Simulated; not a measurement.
Geometry relaxation, with input and output: LiFePO4 (part 1 of 3)

- system: LiFePO4 (Pnma, 28 atoms in the cell)
- method: DFT, PBE, plane-wave PAW, default files, scalar-relativistic, spin-polarised

The structure derives from an entry of the Crystallography Open Database. It belongs to a series of runs on one base structure; here: ions relaxed at fixed cell. Figures and captions count atoms from 1; the log counts them from 0 in places.

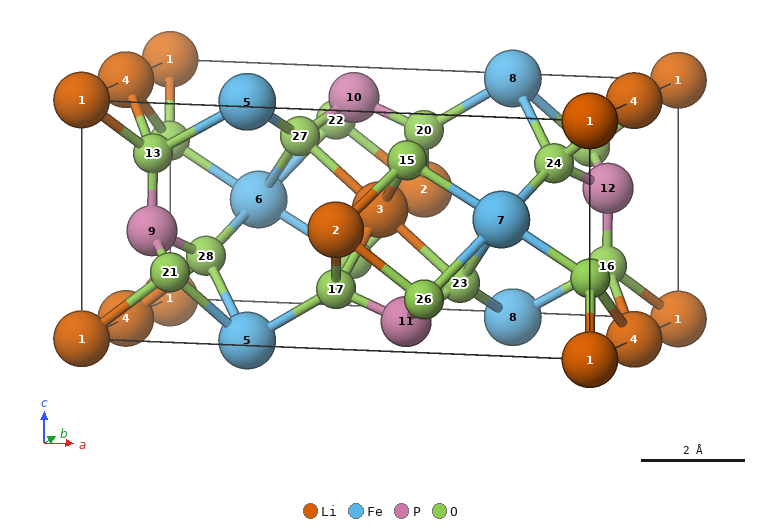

Figure 1. The input geometry (ball-and-stick view of the cell of the calculation, seen slightly off an axis; atoms are numbered from 1 in the order of the input).

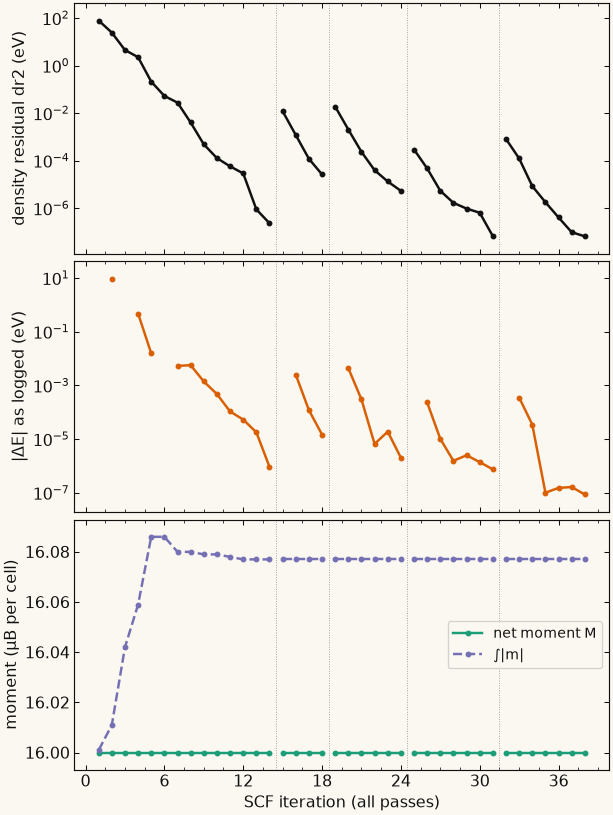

Figure 2. Convergence of the self-consistent field: density residual dr2, size of the energy change and magnetic moment against the SCF iteration. The dotted lines part the SCF passes of the relaxation: geometry steps, rejected trials and re-solves on a re-selected basis. The 5 passes take 4 to 14 iterations each, 38 in all. The net moment stays at 16.0 μB per cell.

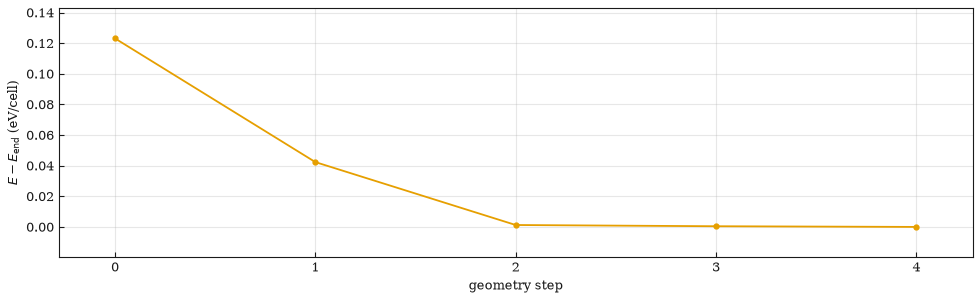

Figure 3. Progress of the relaxation, step by step (the first geometry is step 0 here and step 1 in the log).

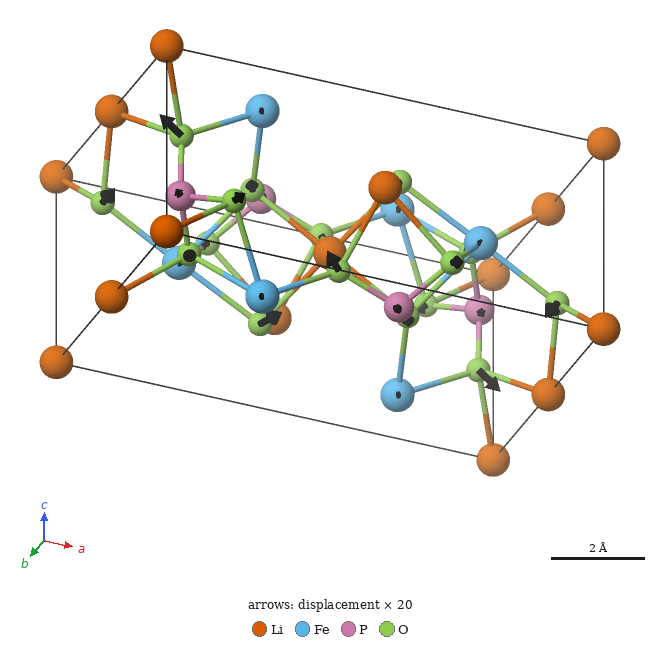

Figure 4. The starting structure with the displacements as black arrows, magnified 20 times (ball-and-stick view of the cell of the calculation, seen at an oblique angle). The energy falls by 0.123 eV per cell of the calculation in 4 geometry steps. The largest force component goes from 0.81 to 0.0062 eV/Å. The largest moves, 0.034 Å, are those of O13, O14, O15 and O16. Largest moves by element: O 0.034 Å, P 0.010 Å, Fe 0.005 Å. Li stays in place. The lattice vectors keep their values. Among the contacts that change: Li1–O13 2.171 → 2.147 Å, P10–O20 1.536 → 1.555 Å, P10–O22 1.555 → 1.573 Å, Fe5–O22 2.063 → 2.048 Å. The space group stays Pnma (No. 62). (Atoms are counted from 1 in the order of the input.)

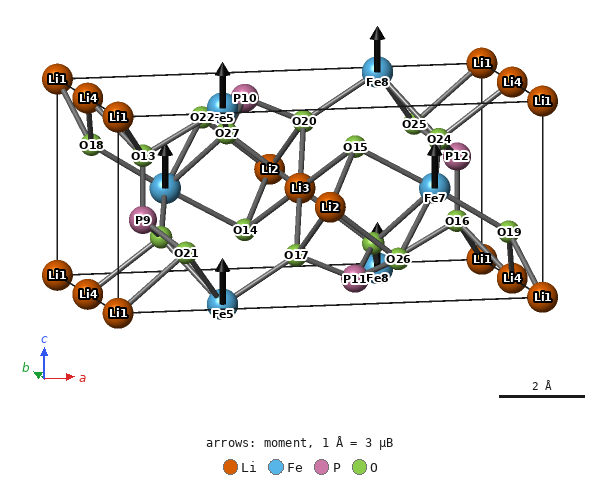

Figure 5. Magnetic moments of the sites as black arrows (ball-and-stick view of the cell of the calculation, seen slightly off an axis; atoms are numbered from 1 in the order of the input); small moments hardly show. The run is collinear, so the axis drawn is arbitrary. Site moments: all 4 Fe atoms (3.33 μB); O21, O22, O23, O24, O25, O26 and 2 more (0.08 μB). They are counted near the atoms and needn't add up to the moment of the cell.

The input and output of the run follow.

### Input file
```yaml
crystal:
  lattice:
    - [10.3244, 0.0, 0.0]
    - [0.0, 6.0064, 0.0]
    - [0.0, 0.0, 4.6901]
  atoms:
    - { symbol: Li, position: [0.0, 0.0, 0.0] }
    - { symbol: Li, position: [0.5, 0.0, 0.5] }
    - { symbol: Li, position: [0.5, 0.5, 0.5] }
    - { symbol: Li, position: [0.0, 0.5, 0.0] }
    - { symbol: Fe, position: [0.282211, 0.25, 0.97472], spin: 4.0 }
    - { symbol: Fe, position: [0.217789, 0.75, 0.47472], spin: 4.0 }
    - { symbol: Fe, position: [0.782211, 0.25, 0.52528], spin: 4.0 }
    - { symbol: Fe, position: [0.717789, 0.75, 0.02528], spin: 4.0 }
    - { symbol: P, position: [0.094859, 0.25, 0.41827] }
    - { symbol: P, position: [0.405141, 0.75, 0.91827] }
    - { symbol: P, position: [0.594859, 0.25, 0.08173] }
    - { symbol: P, position: [0.905141, 0.75, 0.58173] }
    - { symbol: O, position: [0.09697, 0.25, 0.7426] }
    - { symbol: O, position: [0.40303, 0.75, 0.2426] }
    - { symbol: O, position: [0.59697, 0.25, 0.7574] }
    - { symbol: O, position: [0.90303, 0.75, 0.2574] }
    - { symbol: O, position: [0.4572, 0.25, 0.20584] }
    - { symbol: O, position: [0.0428, 0.75, 0.70584] }
    - { symbol: O, position: [0.9572, 0.25, 0.29416] }
    - { symbol: O, position: [0.5428, 0.75, 0.79416] }
    - { symbol: O, position: [0.16557, 0.04656, 0.28492] }
    - { symbol: O, position: [0.33443, 0.95344, 0.78492] }
    - { symbol: O, position: [0.66557, 0.45344, 0.21508] }
    - { symbol: O, position: [0.83443, 0.54656, 0.71508] }
    - { symbol: O, position: [0.83443, 0.95344, 0.71508] }
    - { symbol: O, position: [0.66557, 0.04656, 0.21508] }
    - { symbol: O, position: [0.33443, 0.54656, 0.78492] }
    - { symbol: O, position: [0.16557, 0.45344, 0.28492] }
magnetization:
  spin_polarized: true
kpoints:
  mp_grid: { grid: [3, 4, 5] }
scf:
  occupations: { method: fermi_dirac, width: 0.02 }
hamiltonian:
  xc: pbe
  pseudopotentials: { kind: paw }
output:
  forces: true
  stress: true
  populations: true
  efg:
    quadrupole_moments_barn: { Li: -0.0401, Fe: 0.16, O: -0.02558 }
    contact_densities: true
relax:
  f_tol: 0.02
  max_steps: 60
```

Command:
```bash
dft run input.yaml --threads 4 --pin off --max-ram 8192MiB --backend cpu --events-out ev --progress --plain --runs-dir out
```

### What the program printed
```
Warning: output.stress: scf.convergence.dr2_threshold = 1e-7 eV (the SCF's general default) is looser than the 2.8e-9 eV advised for a printed stress (1e-10 eV for each atom of the cell: 28). What an SCF threshold leaves in a stress goes as its square root, and in the free energy as the threshold itself, and one threshold admits the most on a small cell: of the crystals measured, under no hybrid functional and no lock of the moments, on runs that ended without the residual-converged pass, on stresses that held no estimate of that error, the worst erred by over 100 MPa in a component at 1e-7 eV an atom and by under 5 at 1e-10. Every solve of this run answers to scf.convergence.dr2_threshold, and the tensor of one is reported: a single SCF on the reported geometry and on this run's grids (its basis.xc_grid and basis.ecutrho_ratio typed), with scf.convergence.dr2_threshold at 2.8e-9 eV or tighter, prints it and tightens no other solve. Else set scf.convergence.dr2_threshold to 2.8e-9 eV or tighter. The threshold is an SCF's pass mark: one that does not reach it within its budget of iterations ends unconverged, or closes short of it on a stop that the run arms, and scf.convergence.dr2_threshold's page says what that costs each kind of run
Engine: dft, x86_64-unknown-linux-gnu
Pseudopotentials: kind: paw
Pseudopotential: Li, paw, valence charge 3, recommended cutoff 420 eV (normal), Li.paw
Pseudopotential: Fe, paw, valence charge 16, recommended cutoff 420 eV (normal), Fe.paw
Pseudopotential: P, paw, valence charge 5, recommended cutoff 420 eV (normal), P.paw
Pseudopotential: O, paw, valence charge 6, recommended cutoff 420 eV (normal), O.paw
Functional definition: PBE
  parameter kappa = 0.804
  parameter beta = 0.06672455060314922
  exchange = pbe_x(kappa = kappa, mu = beta*pi^2/3)
  correlation = pbe_c(beta = beta)
Crystal: 28 atoms, lattice volume = 290.845 Å³
Basis set: ecut = 420 eV, 5685 PW (Γ), exchange–correlation on 144×90×64 points (8 copies of the dense FFT grid, shifted against one another)
Bands: 132, of which v1, the nominal top of the filled ones, is band 96 counted from 1 (95 counted from 0)
Symmetry: 8 space group operations
Space group: Pnma (ITA 62), of the structure as read, at distance tolerance 6.6e-5 Å
Magnetic group: BNS 62.441 (UNI 539), of the structure as read, at distance tolerance 6.6e-5 Å
k-points: 18 of 60
Non-local potential: Li, projectors of the file, l = 0: 3, l = 1: 2, l = 2: 1
Non-local potential: Fe, projectors of the file, l = 0: 3, l = 1: 2, l = 2: 3, l = 3: 1
Non-local potential: P, projectors of the file, l = 0: 2, l = 1: 2, l = 2: 2
Non-local potential: O, projectors of the file, l = 0: 2, l = 1: 2, l = 2: 1
PAW form: soft (Blöchl's): semilocal exchange-correlation on the pseudo side does not see the compensation charge
PAW one-centre angular grid: Li, 110 points (default); XC on 64 Gauss nodes
PAW one-centre angular grid: Fe, 590 points (default); XC on 64 Gauss nodes
PAW one-centre angular grid: P, 110 points (default); XC on 64 Gauss nodes
PAW one-centre angular grid: O, 110 points (default); XC on 64 Gauss nodes
Initial density: superposition of atomic densities (chi_scale 0.1, normalization cell, long waves kept (reshape's long-wave potential 0.17 eV rms))
Starting moments: Σ|m| = 16 μB on 4 of 28 sites
Initial wavefunctions: pseudopotential atomic-orbital guess
Functional: x = pbe(κ = 0.804, μ = 0.2195149727645171), c = pbe(β = 0.06672455060314922)
SCF iter   1: F=—  HF=-30870.546643 eV  |F-HF|=—  |Δ(HF+E_count)|=         —  Δρ=8.72e-2 (↑8.65e-2 ↓8.72e-2)  dr2=7.85e1  dr2_m=9.42e-1  M=16.000 μB ∫|m|=16.001 μB  β_m=0.30  ethr=3.10e-3  ⟨swp⟩=6.7  Hψ=20882  notcnv=0  defer=220
Mixer restart at iter 1: flushing history
preconditioner: auto → Kerker (q_TF=auto, 2.546 Å⁻¹)  [metal: Δε(μ)=0.003 eV  Ē_g=14.720 eV  σ=0.020 eV  W_gap=0.04  n_scr=78 (ndim 8)  ℏωp=26.8 eV  f_vac=0.000  D(μ)=35.84/eV (n_scr^D=528)]
spin=Collinear: Kerker preconditioning applied to the charge; magnetization (m = ρ↑ − ρ↓) channel mixes plain (no charge-response kernel on spin).
SCF iter   2: F=—  HF=-30861.066041 eV  |F-HF|=—  |Δ(HF+E_count)|=    9.48e0  Δρ=4.42e-2 (↑4.42e-2 ↓4.25e-2)  dr2=2.44e1  dr2_m=3.22e-1  M=16.000 μB ∫|m|=16.011 μB  β_m=0.42  ethr=3.10e-3  ⟨swp⟩=3.0  Hψ=9628  notcnv=0  defer=909
SCF iter   3: F=—  HF=-30856.951212 eV  |F-HF|=—  |Δ(HF+E_count)|=         —  Δρ=2.24e-2 (↑1.61e-2 ↓2.24e-2)  dr2=4.52e0  dr2_m=1.57e-1  M=16.000 μB ∫|m|=16.042 μB  β_m=0.42  ethr=3.10e-3  ⟨swp⟩=3.0  Hψ=8836  notcnv=0  defer=913
Mixer restart at iter 3: flushing history
SCF iter   4: F=—  HF=-30856.474635 eV  |F-HF|=—  |Δ(HF+E_count)|=   4.77e-1  Δρ=1.84e-2 (↑1.16e-2 ↓1.84e-2)  dr2=2.25e0  dr2_m=1.39e-1  M=16.000 μB ∫|m|=16.059 μB  β_m=0.56  ethr=2.35e-3  ⟨swp⟩=2.1  Hψ=5793  notcnv=0  defer=913
SCF iter   5: F=—  HF=-30856.459078 eV  |F-HF|=—  |Δ(HF+E_count)|=   1.56e-2  Δρ=6.81e-3 (↑3.26e-3 ↓6.81e-3)  dr2=2.11e-1  dr2_m=2.48e-2  M=16.000 μB ∫|m|=16.086 μB  β_m=0.79  ethr=1.17e-3  ⟨swp⟩=3.8  Hψ=8602  notcnv=0  defer=913
SCF iter   6: F=—  HF=-30856.540342 eV  |F-HF|=—  |Δ(HF+E_count)|=         —  Δρ=2.73e-3 (↑2.35e-3 ↓2.73e-3)  dr2=5.29e-2  dr2_m=1.48e-3  M=16.000 μB ∫|m|=16.086 μB  β_m=0.79  ethr=1.10e-4  ⟨swp⟩=3.8  Hψ=9516  notcnv=0  defer=914
preconditioner: auto → Resta (q_TF=auto, 2.546 Å⁻¹)  ε∞=4.3  [insulator: Δε(μ)=0.355 eV  Ē_g=14.717 eV  σ=0.020 eV  W_gap=1.00  n_scr=78 (ndim 8)  ℏωp=26.8 eV  f_vac=0.045  D(μ)=0.00/eV (n_scr^D=0)  ε∞_Penn≈4.3]
spin=Collinear: Resta preconditioning applied to the charge; magnetization (m = ρ↑ − ρ↓) channel mixes plain (no charge-response kernel on spin).
SCF iter   7: F=—  HF=-30856.545681 eV  |F-HF|=—  |Δ(HF+E_count)|=   5.34e-3  Δρ=2.23e-3 (↑2.23e-3 ↓1.69e-3)  dr2=2.76e-2  dr2_m=1.06e-3  M=16.000 μB ∫|m|=16.080 μB  β_m=0.70  ethr=2.76e-5  ⟨swp⟩=3.1  Hψ=9099  notcnv=0  defer=914
SCF iter   8: F=—  HF=-30856.540001 eV  |F-HF|=—  |Δ(HF+E_count)|=   5.68e-3  Δρ=8.32e-4 (↑6.42e-4 ↓8.32e-4)  dr2=4.04e-3  dr2_m=3.23e-4  M=16.000 μB ∫|m|=16.080 μB  β_m=0.85  ethr=1.44e-5  ⟨swp⟩=2.8  Hψ=7054  notcnv=0  defer=912
SCF iter   9: F=—  HF=-30856.541397 eV  |F-HF|=—  |Δ(HF+E_count)|=   1.40e-3  Δρ=4.86e-4 (↑2.03e-4 ↓4.86e-4)  dr2=4.87e-4  dr2_m=1.49e-4  M=16.000 μB ∫|m|=16.079 μB  β_m=0.92  ethr=2.10e-6  ⟨swp⟩=2.2  Hψ=7444  notcnv=0  defer=912
SCF iter  10: F=—  HF=-30856.541873 eV  |F-HF|=—  |Δ(HF+E_count)|=   4.76e-4  Δρ=2.55e-4 (↑1.06e-4 ↓2.55e-4)  dr2=1.28e-4  dr2_m=3.66e-5  M=16.000 μB ∫|m|=16.079 μB  β_m=0.96  ethr=2.54e-7  ⟨swp⟩=2.8  Hψ=8676  notcnv=0  defer=912
SCF iter  11: F=—  HF=-30856.541979 eV  |F-HF|=—  |Δ(HF+E_count)|=   1.07e-4  Δρ=1.78e-4 (↑8.04e-5 ↓1.78e-4)  dr2=5.77e-5  dr2_m=1.70e-5  M=16.000 μB ∫|m|=16.078 μB  β_m=0.94  ethr=6.69e-8  ⟨swp⟩=2.9  Hψ=8378  notcnv=0  defer=912
SCF iter  12: F=—  HF=-30856.542033 eV  |F-HF|=—  |Δ(HF+E_count)|=   5.35e-5  Δρ=1.11e-4 (↑5.08e-5 ↓1.11e-4)  dr2=2.92e-5  dr2_m=5.93e-6  M=16.000 μB ∫|m|=16.077 μB  β_m=0.97  ethr=3.00e-8  ⟨swp⟩=2.8  Hψ=8394  notcnv=0  defer=912
SCF iter  13: F=—  HF=-30856.542051 eV  |F-HF|=—  |Δ(HF+E_count)|=   1.79e-5  Δρ=1.56e-5 (↑7.79e-6 ↓1.56e-5)  dr2=8.94e-7  dr2_m=1.29e-7  M=16.000 μB ∫|m|=16.077 μB  β_m=0.98  ethr=1.52e-8  ⟨swp⟩=2.7  Hψ=8410  notcnv=0  defer=912
SCF iter  14: F=-30856.542052 eV  HF=-30856.542052 eV  |F-HF|=7.44e-8  |Δ(HF+E_count)|=   9.28e-7  Δρ=5.83e-6 (↑4.76e-6 ↓5.83e-6)  dr2=2.33e-7  dr2_m=7.76e-9  M=16.000 μB ∫|m|=16.077 μB  ethr=4.66e-10  ⟨swp⟩=2.0  Hψ=14678  notcnv=0
SCF 1 converged in 14 iterations: F = -30856.542052 eV  dr2 = 2.33e-7
  greatest PAW one-centre occupation: 1.005 electrons in one spin orbital (limit 2), on the Fe atom at site 7 (counted from 0), in its partial waves of l = 1
relax step   1: F+E_penalty+E_count = -30856.54205175 eV  Δ(F+E_penalty+E_count) = +0.000e0 eV  max|allowed force component| = 8.085e-1 eV/Å  Δτ_max = 0.0000 Å  (14 SCF iters, dr2 threshold 1.00e-5 eV, accepted)
Initial density: handed on by an earlier stage of this run
Starting moments: Σ|m| = 16 μB on 4 of 28 sites; this step starts from the density that it was given
Initial wavefunctions: those handed on with the density
iter 1 solved again at ethr=5.78e-6 eV; its pass at ethr=3.10e-3 eV (dr2=1.11e-2 eV) is discarded
SCF iter   1: F=—  HF=-30856.625454 eV  |F-HF|=—  |Δ(HF+E_count)|=         —  Δρ=1.59e-3 (↑1.21e-3 ↓1.59e-3)  dr2=1.20e-2  dr2_m=9.06e-4  M=16.000 μB ∫|m|=16.077 μB  β_m=0.65  ethr=5.78e-6  ⟨swp⟩=2.6  Hψ=15375  notcnv=0  defer=912
preconditioner: auto → Resta (q_TF=auto, 2.546 Å⁻¹)  ε∞=4.4  [insulator: Δε(μ)=0.353 eV  Ē_g=14.624 eV  σ=0.020 eV  W_gap=1.00  n_scr=78 (ndim 8)  ℏωp=26.8 eV  f_vac=0.052  D(μ)=0.00/eV (n_scr^D=0)  ε∞_Penn≈4.4]
spin=Collinear: Resta preconditioning applied to the charge; magnetization (m = ρ↑ − ρ↓) channel mixes plain (no charge-response kernel on spin).
SCF iter   2: F=—  HF=-30856.622938 eV  |F-HF|=—  |Δ(HF+E_count)|=   2.52e-3  Δρ=5.46e-4 (↑4.09e-4 ↓5.46e-4)  dr2=1.20e-3  dr2_m=1.23e-4  M=16.000 μB ∫|m|=16.077 μB  β_m=0.55  ethr=5.78e-6  ⟨swp⟩=2.1  Hψ=7222  notcnv=0  defer=912
SCF iter   3: F=—  HF=-30856.622818 eV  |F-HF|=—  |Δ(HF+E_count)|=   1.20e-4  Δρ=1.91e-4 (↑1.31e-4 ↓1.91e-4)  dr2=1.20e-4  dr2_m=1.52e-5  M=16.000 μB ∫|m|=16.077 μB  β_m=0.58  ethr=6.27e-7  ⟨swp⟩=2.0  Hψ=6867  notcnv=0  defer=912
SCF iter   4: F=-30856.622826 eV  HF=-30856.622833 eV  |F-HF|=6.71e-6  |Δ(HF+E_count)|=   1.47e-5  Δρ=9.76e-5 (↑4.53e-5 ↓9.76e-5)  dr2=2.63e-5  dr2_m=4.58e-6  M=16.000 μB ∫|m|=16.077 μB  ethr=2.13e-8  ⟨swp⟩=2.9  Hψ=16640  notcnv=0
SCF 2 converged in 4 iterations: F = -30856.622826 eV  dr2 = 2.63e-5
[... from here on the iterations of each SCF are left out, up to the last one ...]
relax step   2: F+E_penalty+E_count = -30856.62282593 eV  Δ(F+E_penalty+E_count) = -8.077e-2 eV  max|allowed force component| = 4.352e-1 eV/Å  Δτ_max = 0.0121 Å  (4 SCF iters, dr2 threshold 4.09e-5 eV, accepted)
preconditioner: auto → Resta (q_TF=auto, 2.546 Å⁻¹)  ε∞=4.4  [insulator: Δε(μ)=0.355 eV  Ē_g=14.546 eV  σ=0.020 eV  W_gap=1.00  n_scr=78 (ndim 8)  ℏωp=26.8 eV  f_vac=0.050  D(μ)=0.00/eV (n_scr^D=0)  ε∞_Penn≈4.4]
spin=Collinear: Resta preconditioning applied to the charge; magnetization (m = ρ↑ − ρ↓) channel mixes plain (no charge-response kernel on spin).
SCF 3 converged in 6 iterations: F = -30856.663913 eV  dr2 = 5.38e-6
```

The run behind this (28 atoms in its input) took 3 min of wall time on 4 threads of Intel Xeon Platinum 8259CL (Skylake/Cascade Lake), with a peak memory of 1.9 GiB. The host was shared, and the program was a development build.
